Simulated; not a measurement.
# Atomic calculation for Pr³⁺

- system: the praseodymium ion Pr³⁺ in the configuration [Xe] 4f2.
- method: scalar-relativistic Kohn-Sham, MS2 meta-GGA, spin-unpolarised, spherical densities, finite nucleus (the in-house radial solver)

### Input
```
Z 59
configuration [Xe] 4f2
relativity scalar-relativistic
functional ms2,regtpss
spin unpolarised
nucleus finite rms 4.8919 fm
c 137.035999084
```

Energies in input and log are in hartree, lengths in bohr (the nuclear radius in fm).

Hardware: 1 CPU thread, shared host.

### Output
```
1s      1   2.0000       -1539.09727997
2s      1   2.0000        -248.81749317
2p      1   6.0000        -222.54741454
3s      1   2.0000         -54.78525271
3p      1   6.0000         -46.41849879
3d      1  10.0000         -34.73436695
4s      1   2.0000         -11.86504503
4p      1   6.0000          -9.11711136
4d      1  10.0000          -5.19128710
4f      1   2.0000          -1.07105864
5s      1   2.0000          -2.42976709
5p      1   6.0000          -1.74303680
Etot -9235.24517089982
Ekin 9808.448691429137
Encl -22344.085187395995
Eh 3514.733629898399
Exc -214.34230483136164
err 1.8413761080415775e-06
it 12
```

### Orbitals

| orbital | occupation | energy (eV) | ⟨r⟩ (bohr) | outer maximum (bohr) |
| --- | --- | --- | --- | --- |
| 1s | 2 | −41881.0 | 0.02409 | 0.0154 |
| 2s | 2 | −6770.7 | 0.1030 | 0.0872 |
| 2p | 6 | −6055.8 | 0.09055 | 0.0703 |
| 3s | 2 | −1490.8 | 0.2718 | 0.249 |
| 3p | 6 | −1263.1 | 0.2702 | 0.244 |
| 3d | 10 | −945.170 | 0.2476 | 0.201 |
| 4s | 2 | −322.864 | 0.6208 | 0.579 |
| 4p | 6 | −248.089 | 0.6569 | 0.604 |
| 4d | 10 | −141.262 | 0.7225 | 0.634 |
| 5s | 2 | −66.117 | 1.478 | 1.34 |
| 5p | 6 | −47.430 | 1.677 | 1.50 |
| 4f | 2 | −29.145 | 1.015 | 0.675 |

### Slater integrals of the outer shells (hartree)

| integral | value |
| --- | --- |
| F0(4f,4f) | 0.9157 |
| F2(4f,4f) | 0.4283 |
| F4(4f,4f) | 0.2672 |
| F6(4f,4f) | 0.1918 |
| F0(4f,5p) | 0.6285 |
| F2(4f,5p) | 0.2347 |
| G2(4f,5p) | 0.1340 |
| G4(4f,5p) | 0.1019 |
| F0(4f,5s) | 0.6910 |
| G3(4f,5s) | 0.1477 |
| F0(4f,4d) | 1.0503 |
| F2(4f,4d) | 0.4954 |
| F4(4f,4d) | 0.3143 |
| G1(4f,4d) | 0.5844 |
| G3(4f,4d) | 0.3641 |
| G5(4f,4d) | 0.2566 |
| F0(5p,5p) | 0.5365 |
| F2(5p,5p) | 0.2925 |
| F0(5p,5s) | 0.5681 |
| G1(5p,5s) | 0.3853 |

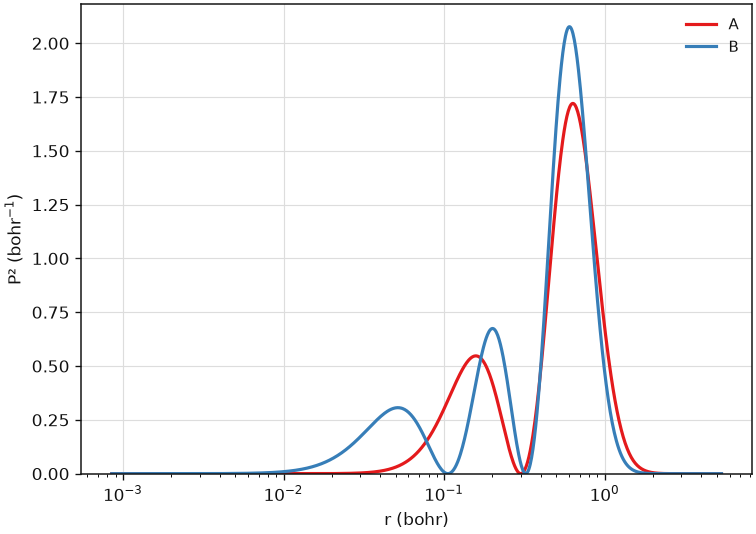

The radial probability densities P² of 4d and 4p. A is 4d; B is 4p. 4p: outer maximum at 0.604 bohr, ⟨r⟩ = 0.657 bohr, 2 nodes, eigenvalue −248.1 eV; 4d: outer maximum at 0.634 bohr, ⟨r⟩ = 0.722 bohr, 1 node, eigenvalue −141.3 eV.

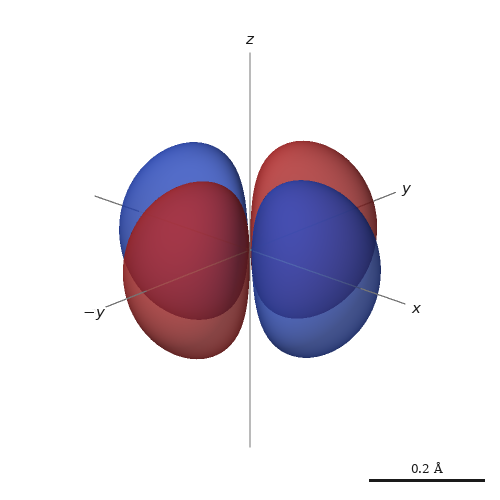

The 3d(x²−y²) orbital. The surface of constant |ψ| that holds about 95 % of the electron is drawn, blue where ψ is positive and red where it is negative. The radial function comes from the spherical calculation and is multiplied by a real spherical harmonic; the overall sign is chosen so that the largest lobe of P(r) is positive; at the scalar-relativistic level it is the large component. It has two nodal planes at 45° to x and y and no radial node. The maximum of P² lies at 0.201 bohr, ⟨r⟩ = 0.248 bohr, 90 % of the charge lies within 0.387 bohr, and the eigenvalue is −945.2 eV, with 10 electrons in the shell.

### Results in brief

| quantity | value |
| --- | --- |
| outcome | converged |
| total energy | −9235.2452 hartree |
| kinetic energy | 9808.4487 hartree |
| electron–nucleus energy | −22344.0852 hartree |
| Hartree energy | 3514.7336 hartree |
| exchange–correlation energy | −214.342305 hartree |
| radius at density 0.001 e/bohr³ | 3.41 bohr |
| SCF iterations | 12 |

Timing: the run behind this took 0.14 s of wall time on one thread (processor not recorded).
